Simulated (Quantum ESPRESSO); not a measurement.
# CrTe2: parallel and opposed starts, part 2 of 2

Aim: find out which collinear order of CrTe2 costs least.

Quantum ESPRESSO 7.5; PBEsol with U = 3.5 eV on Cr d (ortho-atomic projectors); plane waves with GBRV 1.5 PBEsol potentials, no spin-orbit coupling.

So far, largest spin moment in the atom's sphere (μB): step 2 (run 1 (ferro +)) 3.36.

## (3) Run 2, typed as antiferro q=(0,1/2,1/2) +−

The cell is doubled to 6 atoms to hold this order. The wavevector q is in fractions of the reciprocal vectors of the crystal's primitive cell, as the cells of these inputs are built from it; moments change sign between cells as cos(2π q·R).

pw.in

```
&CONTROL
  calculation = 'scf'
  prefix = 'pwscf'
  outdir = './tmp'
  pseudo_dir = './pseudo'
  disk_io = 'nowf'
/
&SYSTEM
  ibrav = 0
  nat = 6
  ntyp = 3
  ecutwfc = 40
  ecutrho = 280
  nbnd = 36
  occupations = 'smearing'
  smearing = 'fd'
  degauss = 0.00367493
  nspin = 2
  starting_magnetization(1) = 0.2143
  starting_magnetization(2) = -0.2143
  starting_magnetization(3) = 0
/
&ELECTRONS
  conv_thr = 1.2d-08
  electron_maxstep = 150
  mixing_beta = 0.3
/
ATOMIC_SPECIES
Cr1    51.9961 cr_pbesol_v1.5.uspp.F.UPF
Cr2    51.9961 cr_pbesol_v1.5.uspp.F.UPF
Te    127.6000 te_pbesol_v1.uspp.F.UPF
CELL_PARAMETERS angstrom
   3.8632595901    0.0000000000    0.0000000000
  -3.8632595902    6.6913618930    0.0000000000
  -1.9316297951    3.3456809465    6.1995532122
ATOMIC_POSITIONS crystal
Cr1     0.0000000000    0.7500000000    0.5000000000
Cr2     0.0000000000    0.2500000000    0.5000000000
Te      0.3333333300    0.2072710700    0.2521245300
Te      0.3333333300    0.7072710700    0.2521245300
Te      0.6666666700    0.7927289300    0.7478754700
Te      0.6666666700    0.2927289300    0.7478754700
K_POINTS automatic
6 3 6 0 0 0
HUBBARD {ortho-atomic}
U Cr1-3d 3.5000
U Cr2-3d 3.5000
```

Launch:

```sh
> OMP_NUM_THREADS=1 mpirun -n 4 pw.x -nk 4 -in pw.in > pw.out
```

The program printed:

```text
[banner, memory and clock lines left out]
Program PWSCF v.7.5 starts

     Message from routine setup:
     using ibrav=0 with symmetry is DISCOURAGED, use correct ibrav instead

     bravais-lattice index     =            0
     lattice parameter (alat)  =       7.3005  a.u.
     unit-cell volume          =    1081.4972 (a.u.)^3
     number of atoms/cell      =            6
     number of atomic types    =            3
     number of electrons       =        52.00
     number of Kohn-Sham states=           36
     kinetic-energy cutoff     =      40.0000  Ry
     charge density cutoff     =     280.0000  Ry
     scf convergence threshold =      1.2E-08
     mixing beta               =       0.3000
     number of iterations used =            8  plain     mixing
     Exchange-correlation= SLA  PW   PSX  PSC
                           (   1   4  10   8   0   0   0)
     Hubbard projectors: ortho-atomic
     Hubbard parameters of DFT+U (Dudarev formulation) in eV:
     U(Cr1-3d) =  3.5000
     U(Cr2-3d) =  3.5000

     Internal variables: lda_plus_u =T, lda_plus_u_kind = 0

     Internal variables: orbital_resolved =F, hub_pot_fix =F, apply_U = F

     celldm(1)=   7.300503  celldm(2)=   0.000000  celldm(3)=   0.000000
     celldm(4)=   0.000000  celldm(5)=   0.000000  celldm(6)=   0.000000

     crystal axes: (cart. coord. in units of alat)
               a(1) = (   1.000000   0.000000   0.000000 )
               a(2) = (  -1.000000   1.732051   0.000000 )
               a(3) = (  -0.500000   0.866025   1.604747 )

     reciprocal axes: (cart. coord. in units 2 pi/alat)
               b(1) = (  1.000000  0.577350  0.000000 )
               b(2) = (  0.000000  0.577350 -0.311576 )
               b(3) = (  0.000000 -0.000000  0.623151 )

     PseudoPot. # 1 for Cr read from file:
     cr_pbesol_v1.5.uspp.F.UPF
     Pseudo is Ultrasoft + core correction, Zval = 14.0

     PseudoPot. # 2 for Cr read from file:
     cr_pbesol_v1.5.uspp.F.UPF
     Pseudo is Ultrasoft + core correction, Zval = 14.0

     PseudoPot. # 3 for Te read from file:
     te_pbesol_v1.uspp.F.UPF
     Pseudo is Ultrasoft + core correction, Zval =  6.0

     atomic species   valence    mass     pseudopotential
     Cr1              14.00    51.99610     Cr( 1.00)
     Cr2              14.00    51.99610     Cr( 1.00)
     Te                6.00   127.60000     Te( 1.00)

     Starting magnetic structure
     atomic species   magnetization
     Cr1             0.214
     Cr2            -0.214
     Te              0.000

      4 Sym. Ops., with inversion, found ( 2 have fractional translation)

   Cartesian axes

     site n.     atom                  positions (alat units)
         1        Cr1    tau(   1) = (  -1.0000000   1.7320508   0.8023734  )
         2        Cr2    tau(   2) = (  -0.5000000   0.8660254   0.8023734  )
         3        Te     tau(   3) = (  -0.0000000   0.5773503   0.4045960  )
         4        Te     tau(   4) = (  -0.5000000   1.4433757   0.4045960  )
         5        Te     tau(   5) = (  -0.5000000   2.0207259   1.2001507  )
         6        Te     tau(   6) = (   0.0000000   1.1547005   1.2001507  )

     number of k points=    34  Fermi-Dirac smearing, width (Ry)=  0.0037
                       cart. coord. in units 2pi/alat
        k(    1) = (   0.0000000   0.0000000   0.0000000), wk =   0.0092593
        k(    2) = (   0.0000000   0.0000000   0.1038585), wk =   0.0185185
        k(    3) = (   0.0000000   0.0000000   0.2077171), wk =   0.0185185
        k(    4) = (   0.0000000   0.0000000  -0.3115756), wk =   0.0092593
        k(    5) = (   0.0000000   0.1924501  -0.1038585), wk =   0.0185185
        [... 29 further k-points ...]

     Dense  grid:    85649 G-vectors     FFT dimensions: (  40,  80,  75)

     Smooth grid:    36973 G-vectors     FFT dimensions: (  30,  60,  60)

     Generating pointlists ...
     new r_m :   0.2892 (alat units)  2.1114 (a.u.) for type    1
     new r_m :   0.2892 (alat units)  2.1114 (a.u.) for type    2
     new r_m :   0.2892 (alat units)  2.1114 (a.u.) for type    3

     Initial potential from superposition of free atoms

     starting charge      49.9992, renormalised to      52.0000

     negative rho (up, down):  8.586E-04 8.586E-04

     STARTING HUBBARD OCCUPATIONS:

     =================== HUBBARD OCCUPATIONS ===================
     ------------------------ ATOM    1 ------------------------
     Tr[ns(  1)] (up, down, total) =   3.40000  0.00000  3.40000
     Atomic magnetic moment for atom   1 =   3.40000
     [... lines left out ...]
     ------------------------ ATOM    2 ------------------------
     Tr[ns(  2)] (up, down, total) =   0.00000  3.40000  3.40000
     Atomic magnetic moment for atom   2 =  -3.40000
     [... lines left out ...]
     Number of occupied Hubbard levels =    6.8000

     Atomic wfc used for Hubbard projectors are orthogonalized

     Starting wfcs are   36 randomized atomic wfcs

     Self-consistent Calculation

     iteration #  1     ecut=    40.00 Ry     beta= 0.30
     Davidson diagonalization with overlap
     ethr =  1.00E-02,  avg # of iterations =  4.9

     =================== HUBBARD OCCUPATIONS ===================
     ------------------------ ATOM    1 ------------------------
     Tr[ns(  1)] (up, down, total) =   3.66868  0.44656  4.11524
     Atomic magnetic moment for atom   1 =   3.22213
     [... lines left out ...]
     ------------------------ ATOM    2 ------------------------
     Tr[ns(  2)] (up, down, total) =   0.44648  3.66919  4.11567
     Atomic magnetic moment for atom   2 =  -3.22271
     [... lines left out ...]
     Number of occupied Hubbard levels =    8.2309

     negative rho (up, down):  1.011E-03 1.010E-03

     total energy              =    -456.08686550 Ry
     estimated scf accuracy    <       0.74140466 Ry

     total magnetization       =     0.00 Bohr mag/cell
     absolute magnetization    =     6.92 Bohr mag/cell

     iteration #  2     ecut=    40.00 Ry     beta= 0.30
     Davidson diagonalization with overlap
     ethr =  1.43E-03,  avg # of iterations =  2.1

     negative rho (up, down):  1.241E-03 1.241E-03

     total energy              =    -456.17177527 Ry
     estimated scf accuracy    <       0.51452728 Ry

     total magnetization       =     0.00 Bohr mag/cell
     absolute magnetization    =     7.78 Bohr mag/cell

     [... further iterations left out ...]

     iteration # 13     ecut=    40.00 Ry     beta= 0.30
     Davidson diagonalization with overlap
     ethr =  3.93E-10,  avg # of iterations =  4.0

     negative rho (up, down):  4.492E-03 4.492E-03

     total energy              =    -456.26248330 Ry
     estimated scf accuracy    <       0.00000003 Ry

     total magnetization       =    -0.00 Bohr mag/cell
     absolute magnetization    =     8.03 Bohr mag/cell

     iteration # 14     ecut=    40.00 Ry     beta= 0.30
     Davidson diagonalization with overlap
     ethr =  5.22E-11,  avg # of iterations =  2.7

     negative rho (up, down):  4.493E-03 4.493E-03

     Magnetic moment per site  (integrated on atomic sphere of radius R)
     atom   1 (R=0.289)  charge= 12.5071  magn=  3.3102
     atom   2 (R=0.289)  charge= 12.5071  magn= -3.3102
     atom   3 (R=0.289)  charge=  3.1582  magn=  0.0511
     atom   4 (R=0.289)  charge=  3.1582  magn= -0.0511
     atom   5 (R=0.289)  charge=  3.1582  magn= -0.0511
     atom   6 (R=0.289)  charge=  3.1582  magn=  0.0511

     End of self-consistent calculation

     =================== HUBBARD OCCUPATIONS ===================
     ------------------------ ATOM    1 ------------------------
     Tr[ns(  1)] (up, down, total) =   4.09129  0.47934  4.57063
     Atomic magnetic moment for atom   1 =   3.61195
     [... lines left out ...]
     ------------------------ ATOM    2 ------------------------
     Tr[ns(  2)] (up, down, total) =   0.47934  4.09128  4.57062
     Atomic magnetic moment for atom   2 =  -3.61194
     [... lines left out ...]
     Number of occupied Hubbard levels =    9.1412

     [... lines left out ...]
     the Fermi energy is     7.1637 ev

!    total energy              =    -456.26248334 Ry
     estimated scf accuracy    <          7.6E-09 Ry
     smearing contrib. (-TS)   =      -0.00100771 Ry
     internal energy E=F+TS    =    -456.26147562 Ry

     The total energy is F=E-TS. E is the sum of the following terms:
     one-electron contribution =    -300.52267753 Ry
     hartree contribution      =     167.55854227 Ry
     xc contribution           =    -102.21741707 Ry
     ewald contribution        =    -221.33363008 Ry
     Hubbard energy            =       0.25370678 Ry

     total magnetization       =     0.00 Bohr mag/cell
     absolute magnetization    =     8.03 Bohr mag/cell

     convergence has been achieved in  14 iterations
```

Elapsed: 70 s, on 4 MPI ranks of Arm Neoverse V2, shared host; peak memory 1.1 GiB; 4.6 min of CPU time.

Spin moment in the atom's sphere by atom:

```csv
atom,spin moment in the atom's sphere (μB)
Cr1,3.31
Cr2,-3.31
Te3,0.05
Te4,-0.05
Te5,-0.05
Te6,0.05
```

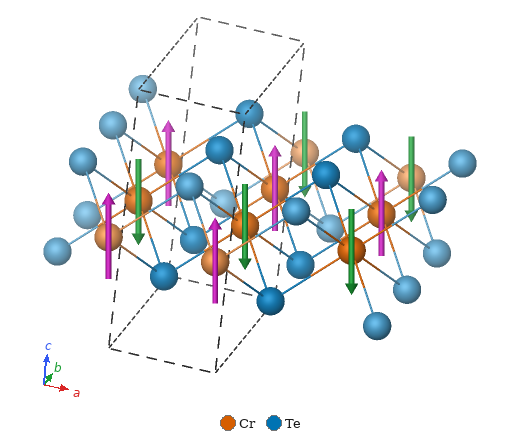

Spin moment in the atom's sphere as arrows, the longest 3.31 μB. Up and down stand for the sign. Arrows give size and sign along the axis of quantisation, drawn up and down the page. The two directions have two colours. 2×1×1 cells are drawn. Some periodic images of atoms are drawn too.

This step gave:

```
smearing term TS       : 0.01371 eV
magnetization          : 0 μB
absolute magnetization : 8.028 μB
final state            : antiferromagnetic
```

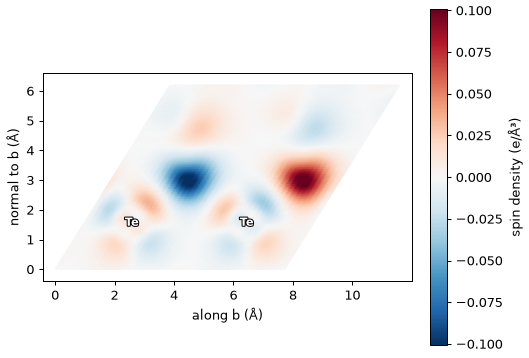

Spin density in the bc plane at fractional x = 0.333, with atoms of Te within 0.2 Å of it.

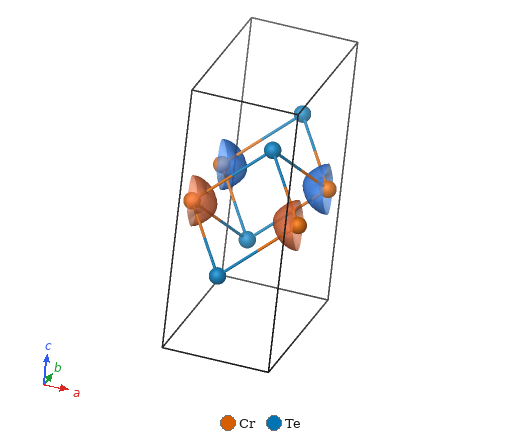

Surfaces of spin density = ±0.73 e/Å³, which hold about 50 % of the integral of its size. The two colours are the two signs.

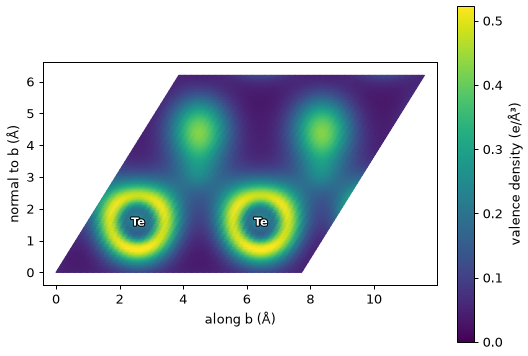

Valence density in the bc plane at fractional x = 0.333, with atoms of Te within 0.2 Å of it. It is the smooth field of the valence electrons, not physical close to the nuclei.

## (4) Start 3: antiferro q=(0,1/2,0) +−

This order needs a doubled cell of 6 atoms.

Changes to pw.in since step 3:

```diff
@@ -34,10 +34,10 @@
   -3.8632595902    6.6913618930    0.0000000000
-  -1.9316297951    3.3456809465    6.1995532122
+   0.0000000000    0.0000000000    6.1995532122
 ATOMIC_POSITIONS crystal
-Cr1     0.0000000000    0.7500000000    0.5000000000
-Cr2     0.0000000000    0.2500000000    0.5000000000
-Te      0.3333333300    0.2072710700    0.2521245300
-Te      0.3333333300    0.7072710700    0.2521245300
-Te      0.6666666700    0.7927289300    0.7478754700
-Te      0.6666666700    0.2927289300    0.7478754700
+Cr1     0.0000000000    0.0000000000    0.5000000000
+Cr2     0.0000000000    0.5000000000    0.5000000000
+Te      0.3333333300    0.3333333350    0.2521245300
+Te      0.3333333300    0.8333333350    0.2521245300
+Te      0.6666666700    0.1666666650    0.7478754700
+Te      0.6666666700    0.6666666650    0.7478754700
 K_POINTS automatic
```

The program printed:

```text
     [... lines left out ...]
Program PWSCF v.7.5 starts
     [... lines left out ...]
     number of atoms/cell      =            6
     [... lines left out ...]
     number of electrons       =        52.00
     number of Kohn-Sham states=           36
     kinetic-energy cutoff     =      40.0000  Ry
     charge density cutoff     =     280.0000  Ry
     scf convergence threshold =      1.2E-08
     [... lines left out ...]
      4 Sym. Ops., with inversion, found
     [... lines left out ...]
     number of k points=    40  Fermi-Dirac smearing, width (Ry)=  0.0037
     [... lines left out ...]
     iteration # 15     ecut=    40.00 Ry     beta= 0.30
     [... lines left out ...]
     Magnetic moment per site  (integrated on atomic sphere of radius R)
     atom   1 (R=0.289)  charge= 12.5079  magn=  3.3258
     atom   2 (R=0.289)  charge= 12.5079  magn= -3.3257
     atom   3 (R=0.289)  charge=  3.1581  magn=  0.0599
     atom   4 (R=0.289)  charge=  3.1581  magn= -0.0599
     atom   5 (R=0.289)  charge=  3.1581  magn= -0.0599
     atom   6 (R=0.289)  charge=  3.1581  magn=  0.0599
     [... lines left out ...]
     Tr[ns(  1)] (up, down, total) =   4.09975  0.47115  4.57090
     [... lines left out ...]
     Tr[ns(  2)] (up, down, total) =   0.47115  4.09975  4.57089
     [... lines left out ...]
     the Fermi energy is     7.1759 ev
!    total energy              =    -456.26359215 Ry
     estimated scf accuracy    <          3.1E-09 Ry
     smearing contrib. (-TS)   =      -0.00115110 Ry
     [... lines left out ...]
     total magnetization       =    -0.00 Bohr mag/cell
     absolute magnetization    =     8.10 Bohr mag/cell
     convergence has been achieved in  15 iterations
```

It took 75 s on 4 MPI ranks; peak memory 1.1 GiB.

Spin moment in the atom's sphere by atom:

```csv
atom,spin moment in the atom's sphere (μB)
Cr1,3.33
Cr2,-3.33
Te3,0.06
Te4,-0.06
Te5,-0.06
Te6,0.06
```

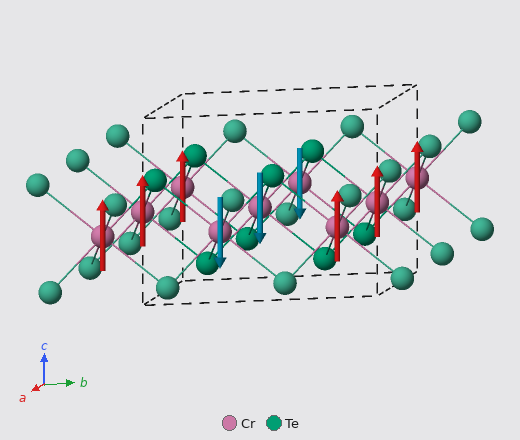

Spin moment in the atom's sphere as arrows, the longest 3.33 μB. Up and down stand for the sign. Arrows give size and sign along the axis of quantisation, drawn up and down the page. The two directions have two colours. 2×1×1 cells are drawn. Some periodic images of atoms are drawn too.

This step gave:

| Quantity | Value |
| --- | --- |
| smearing term TS | 0.01566 eV |
| magnetization | 0 μB |
| absolute magnetization | 8.104 μB |
| final state | antiferromagnetic |

## (5) Ranking

An order is kept where moments of 0.15 μB or more survive with the typed signs; meshes match where a doubled cell samples the same k points as the first cell.

Orders:

```csv
start,final state,typed order kept,energy over the lowest (meV a seeded atom),largest site moment (μB),net moment (μB a cell of the first run),mesh matched,CPU time (s)
ferro +,ferromagnetic,yes,0,3.362,2.94,yes,57.91
"antiferro q=(0,1/2,1/2) +-",antiferromagnetic,yes,83.72,3.31,0,yes,278.4
"antiferro q=(0,1/2,0) +-",antiferromagnetic,yes,76.17,3.326,0,yes,298.9
```

## (6) Occupations of the corrected shells in the lowest state

Occupations of the Hubbard shells:

```csv
block,type,shell,spin,electrons,occupation numbers
1,Cr,3d,up,4.115,0.616 0.616 0.959 0.962 0.962
1,Cr,3d,down,0.4596,0.034 0.034 0.034 0.179 0.179
```

## (7) Results

```yaml
lowest_state_found: ferromagnetic (from ferro +)
largest_site_moment: 3.36 μB
next_state_with_moments: antiferromagnetic, 76.2 meV a seeded atom higher
```

In words: Only these 3 starts were compared; other wavevectors, canted and longer-period orders were not. Degenerate orbitals of a corrected shell are partly filled. Whether a state of lower symmetry lies under this one was not tested; under a U it often does.

[Logs and program files are shortened in this print: banners, set-up blocks, solver, clock and traceback lines can be left out without a mark of their own.]

[Logs are printed without paths, hosts, clocks, repeated set-up lines and the standing remarks that a program may print on its own settings, such as how far it seeks lower states.]

[Hosts, paths, dates, database ids (printed as entryN), source tags and the programs' standing remarks are cut or masked in the printed files.]

[Where a cell is said to come from a database of computed structures, the database is the Materials Project.]
